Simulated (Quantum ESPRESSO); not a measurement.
# Monolayer GeSe, strain +4 %: surface electronic structure

Aim: the bands that angle-resolved photoemission would see on monolayer GeSe, strain +4 %, and the vacuum level.

Method: DFT, PBEsol, plane waves, ultrasoft GBRV pseudopotentials, scalar-relativistic, in Quantum ESPRESSO 7.5.

### Step 1. The starting structure

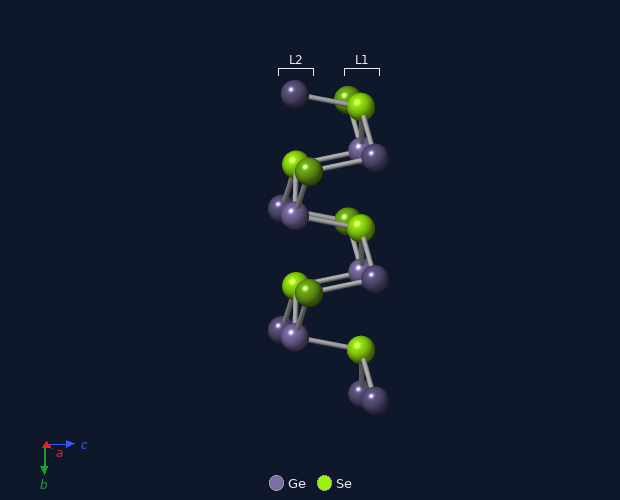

Start, viewed from the side, with the c axis across the page; germanium purple, selenium green. 1×2×1 cells are drawn. Some periodic images of atoms are drawn too.

The cell holds 4 atoms: 2 Ge and 2 Se. Cell: a = 3.973 Å, b = 4.555 Å, c = 17.784 Å, α = 90.0°, β = 90.0°, γ = 90.0°. It derives from GeSe. How the cell was made: sheets cut from a layered crystal; 1 sheet; biaxial strain (%): 4. Regions: L1, 2 atoms (1 Se and 1 Ge); L2, 2 atoms (1 Ge and 1 Se). Vacuum lies along c.

### Step 2. Relaxation

Levels and vacuum steps follow bond lengths, so the atoms are relaxed first. A dispersion term is on.

relax.in

```
&control
  calculation = 'relax'
  prefix = 'pes'
  outdir = './tmp'
  pseudo_dir = './pp'
  tprnfor = .true.
  nstep = 45
  forc_conv_thr = 0.00117
/
&system
  ibrav = 0
  nat = 4
  ntyp = 2
  ecutwfc = 40.0
  ecutrho = 200.0
  occupations = 'smearing'
  nbnd = 28
  smearing = 'fd'
  degauss = 0.00147
  vdw_corr = 'dft-d3'
  dftd3_version = 4
/
&electrons
  conv_thr = 2.4e-08
  mixing_beta = 0.3
  electron_maxstep = 120
  mixing_mode = 'local-TF'
/
&ions
/
ATOMIC_SPECIES
Ge 72.6300 ge_pbesol_v1.4.uspp.F.UPF
Se 78.9710 se_pbesol_v1.uspp.F.UPF
CELL_PARAMETERS angstrom
 3.972800000 0.000000000 0.000000000
 0.000000000 4.555200000 0.000000000
 0.000000000 0.000000000 17.783820000
ATOMIC_POSITIONS crystal
Ge 0.250000000 0.394000000 0.578268336
Se 0.750000000 0.003000000 0.561886591
Se 0.250000000 0.503000000 0.438113409
Ge 0.750000000 0.894000000 0.421731664
K_POINTS automatic
6 6 1 0 0 0
```

Launch:

```
$ OMP_NUM_THREADS=1 mpirun -n 4 pw.x -nk 4 -in relax.in > relax.out
```

Output:

```text
Program PWSCF v.7.5 starts

     This program is part of the open-source Quantum ESPRESSO suite
     for quantum simulation of materials; please cite
         "P. Giannozzi et al., J. Phys.:Condens. Matter 21 395502 (2009);
         "P. Giannozzi et al., J. Phys.:Condens. Matter 29 465901 (2017);
         "P. Giannozzi et al., J. Chem. Phys. 152 154105 (2020);
          URL
     in publications or presentations arising from this work. More details at

     Parallel version (MPI & OpenMP), running on       4 processor cores
     Number of MPI processes:                 4
     Threads/MPI process:                     1

     MPI processes distributed on     1 nodes
     61554 MiB available memory on the printing compute node when the environment starts

     Current dimensions of program PWSCF are:
     Max number of different atomic species (ntypx) = 10
     Max number of k-points (npk) =  40000
     Max angular momentum in pseudopotentials (lmaxx) =  4
     Message from routine setup:
     using ibrav=0 with symmetry is DISCOURAGED, use correct ibrav instead

     K-points division:     npool     =       4
     Subspace diagonalization in iterative solution of the eigenvalue problem:
     a serial algorithm will be used

     G-vector sticks info
     --------------------
     sticks:   dense  smooth     PW     G-vecs:    dense   smooth      PW
     Sum        1027     817    247               103721    74115   11975

     Using Slab Decomposition

     bravais-lattice index     =            0
     lattice parameter (alat)  =       7.5075  a.u.
     unit-cell volume          =    2171.8299 (a.u.)^3
     number of atoms/cell      =            4
     number of atomic types    =            2
     number of electrons       =        40.00
     number of Kohn-Sham states=           28
     kinetic-energy cutoff     =      40.0000  Ry
     charge density cutoff     =     200.0000  Ry
     scf convergence threshold =      2.4E-08
     mixing beta               =       0.3000
     number of iterations used =            8  local-TF  mixing
     energy convergence thresh.=      1.0E-04
     force convergence thresh. =      1.2E-03
     Exchange-correlation= SLA  PW   PSX  PSC
                           (   1   4  10   8   0   0   0)
     nstep                     =           45

     celldm(1)=   7.507504  celldm(2)=   0.000000  celldm(3)=   0.000000
     celldm(4)=   0.000000  celldm(5)=   0.000000  celldm(6)=   0.000000

     crystal axes: (cart. coord. in units of alat)
               a(1) = (   1.000000   0.000000   0.000000 )
               a(2) = (   0.000000   1.146597   0.000000 )
               a(3) = (   0.000000   0.000000   4.476394 )

     reciprocal axes: (cart. coord. in units 2 pi/alat)
               b(1) = (  1.000000  0.000000  0.000000 )
               b(2) = (  0.000000  0.872146  0.000000 )
               b(3) = (  0.000000  0.000000  0.223394 )

     PseudoPot. # 1 for Ge read from file:
     ./pp/ge_pbesol_v1.4.uspp.F.UPF
     Pseudo is Ultrasoft + core correction, Zval = 14.0
     Generated by new atomic code, or converted to UPF format
     Using radial grid of  873 points,  6 beta functions with:
                l(1) =   0
                l(2) =   0
                l(3) =   1
                l(4) =   1
                l(5) =   2
                l(6) =   2
     Q(r) pseudized with  8 coefficients,  rinner =    1.400   1.400   1.400
                                                       1.400   1.400

     PseudoPot. # 2 for Se read from file:
     ./pp/se_pbesol_v1.uspp.F.UPF
     Pseudo is Ultrasoft + core correction, Zval =  6.0
     Generated by new atomic code, or converted to UPF format
     Using radial grid of  877 points,  6 beta functions with:
                l(1) =   0
                l(2) =   0
                l(3) =   1
                l(4) =   1
                l(5) =   2
                l(6) =   2
     Q(r) pseudized with  8 coefficients,  rinner =    1.300   1.300   1.300
                                                       1.300   1.300

     atomic species   valence    mass     pseudopotential
     Ge               14.00    72.63000     Ge( 1.00)
     Se                6.00    78.97100     Se( 1.00)

      4 Sym. Ops. (no inversion) found ( 3 have fractional translation)

   Cartesian axes

     site n.     atom                  positions (alat units)
         1        Ge     tau(   1) = (   0.2500000   0.4517592   2.5885572  )
         2        Se     tau(   2) = (   0.7500000   0.0034398   2.5152260  )
         3        Se     tau(   3) = (   0.2500000   0.5767382   1.9611684  )
         4        Ge     tau(   4) = (   0.7500000   1.0250576   1.8878373  )

     --------------------------------------------
     DFT-D3 Dispersion Correction (3-body terms):
     --------------------------------------------
       Reference C6 values for interpolation:

         atom   Coordination number   C6
         Ge         0.000           727.09
         Ge         0.943           633.70
         Ge         1.945           573.31
         Ge         2.919           459.90
         Ge         3.897           360.58
         Se         0.000           427.35
         Se         0.990           427.57
         Se         1.981           421.05

       Values used:

         atom   Coordination number  R0_AB[au]  C6      C8
         Ge         2.777            3.649    465.89  42910.06
         Se         2.867            3.332    421.05  29958.37
         Se         2.867            3.332    421.05  29958.37
         Ge         2.777            3.649    465.89  42910.06

         Molecular C6 ( Ry / a.u.^6 ) =      7075.36

     number of k points=    16  Fermi-Dirac smearing, width (Ry)=  0.0015
                       cart. coord. in units 2pi/alat
        k(    1) = (   0.0000000   0.0000000   0.0000000), wk =   0.0555556
        k(    2) = (   0.0000000   0.1453577   0.0000000), wk =   0.1111111
        k(    3) = (   0.0000000   0.2907154   0.0000000), wk =   0.1111111
        k(    4) = (   0.0000000  -0.4360731   0.0000000), wk =   0.0555556
        k(    5) = (   0.1666667   0.0000000   0.0000000), wk =   0.1111111
        k(    6) = (   0.1666667   0.1453577   0.0000000), wk =   0.2222222
        k(    7) = (   0.1666667   0.2907154   0.0000000), wk =   0.2222222
        k(    8) = (   0.1666667  -0.4360731   0.0000000), wk =   0.1111111
        k(    9) = (   0.3333333   0.0000000   0.0000000), wk =   0.1111111
        k(   10) = (   0.3333333   0.1453577   0.0000000), wk =   0.2222222
        k(   11) = (   0.3333333   0.2907154   0.0000000), wk =   0.2222222
[...]
energy             new  =    -513.0743449833 Ry

     CASE: energy            _new < energy            _old

     new trust radius        =       0.0486231259 bohr
     new conv_thr            =       0.0000000008 Ry

ATOMIC_POSITIONS (crystal)
Ge               0.2500000000        0.3841087811        0.5710844906
Se               0.7500000000        0.0128912189        0.5661096551
Se               0.2500000000        0.5128912189        0.4338903449
Ge               0.7500000000        0.8841087811        0.4289155094

     XML data file
     NEW-OLD atomic charge density approx. for the potential

[...]
per-process dynamical memory:    94.4 Mb

     Self-consistent Calculation

[...]
End of self-consistent calculation

[...]
k = 0.0000-0.4361 0.0000 (  9258 PWs)   bands (ev):

[...]
k = 0.1667 0.1454 0.0000 (  9310 PWs)   bands (ev):

[...]
k = 0.1667 0.2907 0.0000 (  9285 PWs)   bands (ev):

[...]
k = 0.1667-0.4361 0.0000 (  9272 PWs)   bands (ev):

[...]
k = 0.3333 0.0000 0.0000 (  9287 PWs)   bands (ev):

[...]
k = 0.3333 0.1454 0.0000 (  9250 PWs)   bands (ev):

[...]
k = 0.3333 0.2907 0.0000 (  9271 PWs)   bands (ev):

[...]
3.0441   4.2026   4.3432   4.6680

          k = 0.3333-0.4361 0.0000 (  9272 PWs)   bands (ev):

[...]
4.0326   4.0326   4.5804   4.5804

          k =-0.5000 0.0000 0.0000 (  9208 PWs)   bands (ev):

[...]
2.0358   2.0358   5.0553   5.0553

          k =-0.5000 0.1454 0.0000 (  9234 PWs)   bands (ev):

[...]
2.2710   2.2710   4.9519   4.9519

          k =-0.5000 0.2907 0.0000 (  9262 PWs)   bands (ev):

[...]
3.9732   3.9732   4.6494   4.6494

          k =-0.5000-0.4361 0.0000 (  9252 PWs)   bands (ev):

[...]
4.4828   4.4828   4.9707   4.9707

     the Fermi energy is    -0.6096 ev

!    total energy              =    -513.07478285 Ry
[...]
smearing contrib. (-TS)   =      -0.00000000 Ry
     internal energy E=F+TS    =    -513.07478285 Ry

     The total energy is F=E-TS. E is the sum of the following terms:
     one-electron contribution =   -1253.36309838 Ry
     hartree contribution      =     645.64109601 Ry
     xc contribution           =    -173.78286150 Ry
     ewald contribution        =     268.48115331 Ry
     DFT-D3 Dispersion         =      -0.05107230 Ry

     convergence has been achieved in   9 iterations

[...]
Forces acting on atoms (cartesian axes, Ry/au):

     atom    1 type  1   force =     0.00000000    0.00509795   -0.00109659
     atom    2 type  2   force =     0.00000000   -0.00509795    0.00142766
     atom    3 type  2   force =    -0.00000000   -0.00509795   -0.00142766
     atom    4 type  1   force =     0.00000000    0.00509795    0.00109659

     Total force =     0.010509     Total SCF correction =     0.000020
     Energy error            =      4.4E-04 Ry
     Gradient error          =      5.1E-03 Ry/Bohr

     number of scf cycles    =  10
     number of bfgs steps    =   9

     energy             old  =    -513.0743449833 Ry
     energy             new  =    -513.0747828509 Ry

     CASE: energy            _new < energy            _old

     new trust radius        =       0.0729346889 bohr
     new conv_thr            =       0.0000000010 Ry

ATOMIC_POSITIONS (crystal)
Ge               0.2500000000        0.3859338801        0.5696476272
Se               0.7500000000        0.0110661199        0.5682289595
Se               0.2500000000        0.5110661199        0.4317710405
Ge               0.7500000000        0.8859338801        0.4303523728

     XML data file
     NEW-OLD atomic charge density approx. for the potential

[...]
per-process dynamical memory:    94.4 Mb

     Self-consistent Calculation

[...]
total energy              =    -513.07518968 Ry
     estimated scf accuracy    <       0.00018797 Ry

     iteration #  2     ecut=    40.00 Ry     beta= 0.30
     Davidson diagonalization with overlap
     ethr =  4.70E-07,  avg # of iterations =  1.0

     negative rho (up, down):  5.975E-04 0.000E+00

     total cpu time spent up to now is      263.0 secs

     total energy              =    -513.07516816 Ry
     estimated scf accuracy    <       0.00011063 Ry

     iteration #  3     ecut=    40.00 Ry     beta= 0.30
     Davidson diagonalization with overlap
     ethr =  2.77E-07,  avg # of iterations =  1.5

     negative rho (up, down):  5.419E-04 0.000E+00

     total cpu time spent up to now is      265.4 secs

     total energy              =    -513.07517407 Ry
     estimated scf accuracy    <       0.00000205 Ry

     iteration #  4     ecut=    40.00 Ry     beta= 0.30
     Davidson diagonalization with overlap
     ethr =  5.14E-09,  avg # of iterations =  4.3

     negative rho (up, down):  4.667E-04 0.000E+00

     total cpu time spent up to now is      268.5 secs

     total energy              =    -513.07517464 Ry
     estimated scf accuracy    <       0.00000074 Ry

     iteration #  5     ecut=    40.00 Ry     beta= 0.30
     Davidson diagonalization with overlap
     ethr =  1.86E-09,  avg # of iterations =  2.0

     negative rho (up, down):  4.442E-04 0.000E+00

     total cpu time spent up to now is      270.9 secs

     total energy              =    -513.07517461 Ry
     estimated scf accuracy    <       0.00000015 Ry

     iteration #  6     ecut=    40.00 Ry     beta= 0.30
     Davidson diagonalization with overlap
     ethr =  3.77E-10,  avg # of iterations =  2.3

     negative rho (up, down):  4.292E-04 0.000E+00

     total cpu time spent up to now is      273.5 secs

     total energy              =    -513.07517466 Ry
     estimated scf accuracy    <       0.00000004 Ry

     iteration #  7     ecut=    40.00 Ry     beta= 0.30
     Davidson diagonalization with overlap
     ethr =  1.01E-10,  avg # of iterations =  2.9

     negative rho (up, down):  4.191E-04 0.000E+00

     total cpu time spent up to now is      276.2 secs

     total energy              =    -513.07517467 Ry
     estimated scf accuracy    <       0.00000001 Ry

     iteration #  8     ecut=    40.00 Ry     beta= 0.30
     Davidson diagonalization with overlap
     ethr =  3.06E-11,  avg # of iterations =  2.5

     negative rho (up, down):  4.038E-04 0.000E+00

     total cpu time spent up to now is      278.7 secs

     total energy              =    -513.07517468 Ry
     estimated scf accuracy    <          5.8E-09 Ry

     iteration #  9     ecut=    40.00 Ry     beta= 0.30
     Davidson diagonalization with overlap
     ethr =  1.46E-11,  avg # of iterations =  2.6

     negative rho (up, down):  4.011E-04 0.000E+00

     total cpu time spent up to now is      280.7 secs

     End of self-consistent calculation

          k = 0.0000 0.0000 0.0000 (  9341 PWs)   bands (ev):

[...]
-25.7880 -25.7838 -15.3590 -14.0092  -9.0253  -7.1594  -5.3202  -4.6658
    -4.4857  -3.0973  -2.8600  -1.8080   0.3014   0.8624   1.3983   2.2850
     2.8919   3.5304   3.8335   3.9247

          k = 0.0000 0.1454 0.0000 (  9333 PWs)   bands (ev):

   -25.8309 -25.8307 -25.8282 -25.8259 -25.8084 -25.8022 -25.7943 -25.7912
   -25.7878 -25.7842 -15.2523 -14.0555  -9.1941  -7.6377  -5.0778  -4.3521
    -4.2978  -3.0954  -2.4269  -2.1030   0.4956   0.8432   1.0223   1.8722
     3.0717   3.3020   3.6930   3.7283

          k = 0.0000 0.2907 0.0000 (  9267 PWs)   bands (ev):

   -25.8306 -25.8295 -25.8291 -25.8267 -25.8066 -25.8031 -25.7936 -25.7918
   -25.7871 -25.7850 -14.9600 -14.2355  -9.3645  -8.4840  -4.5685  -3.9879
    -3.6252  -3.1895  -2.6010  -1.6639  -0.1274   0.8401   1.1222   1.3540
     2.22
```

Run time: 5.8 min. Hardware: 4 MPI ranks of Arm Neoverse V1, shared host.

The steps of the relaxation:

```csv
step,energy less that of the first step (eV),largest force (eV/Å)
1,0.0000,0.6150
2,-0.0182,0.5222
3,-0.0350,0.4237
4,-0.0539,0.2775
5,-0.0684,0.1610
6,-0.0709,0.1798
7,-0.0736,0.1840
8,-0.0768,0.1775
9,-0.0815,0.1617
10,-0.0875,0.1361
11,-0.0928,0.1127
12,-0.0941,0.0965
13,-0.0953,0.0592
14,-0.0958,0.0301
```

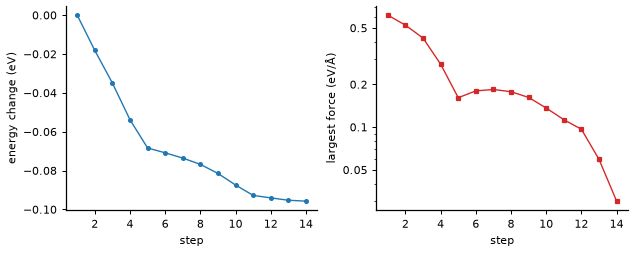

Energy and largest force along the relaxation.

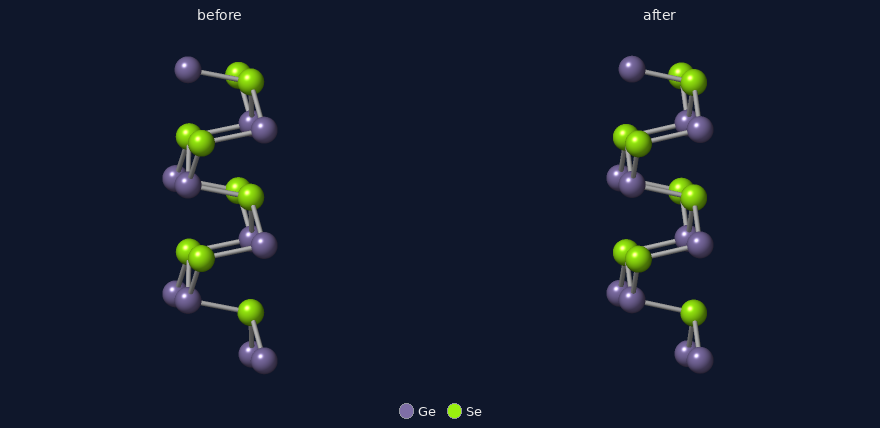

The structure before and after the relaxation, drawn at the same scale.

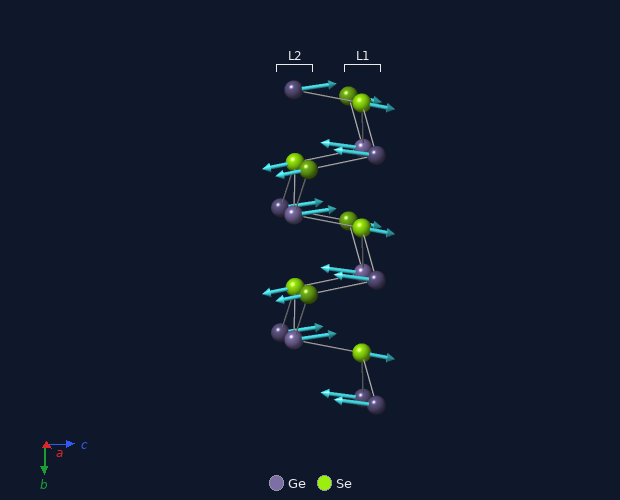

Displacements in the relaxation, exaggerated; the longest in the cell stands for 0.16 Å. 1×2×1 cells are drawn. Some periodic images of atoms are drawn too.

The atoms that moved most (Å):

```
atom     dx      dy      dz  length
 Ge4  0.000  -0.023   0.162   0.164
 Ge1  0.000  -0.023  -0.162   0.164
 Se3  0.000   0.023  -0.118   0.120
 Se2  0.000   0.023   0.118   0.120
```

Final coordinates:

```xyz
4
Lattice="3.9728 0.0000 0.0000 0.0000 4.5552 0.0000 0.0000 0.0000 17.7838" Properties=species:S:1:pos:R:3
Ge    0.9932    1.7720   10.1219
Se    2.9796    0.0364   10.1101
Se    0.9932    2.3140    7.6737
Ge    2.9796    4.0496    7.6620
```

Numbers from this step:

| Quantity | Value |
| --- | --- |
| free energy | -6980.7463 eV |
| Fermi energy | -0.6065 eV |
| gap on the k-mesh | 1.538 eV |

The relaxation ends 24 meV an atom lower, with a largest force of 0.030 eV/Å.

(Continued in part 2 of 5.)

[Logs are printed without paths, hosts, clocks, repeated set-up lines and the standing remarks that a program may print on its own settings, such as how far it seeks lower states.]

[Hosts, paths, dates, database ids (printed as entryN), source tags and the programs' standing remarks are cut or masked in the printed files.]

[Maps of the electrostatic potential energy from the unnamed code leave out the sawtooth potential of an applied field or a dipole correction, so their vacuum need not be flat; work functions include it.]
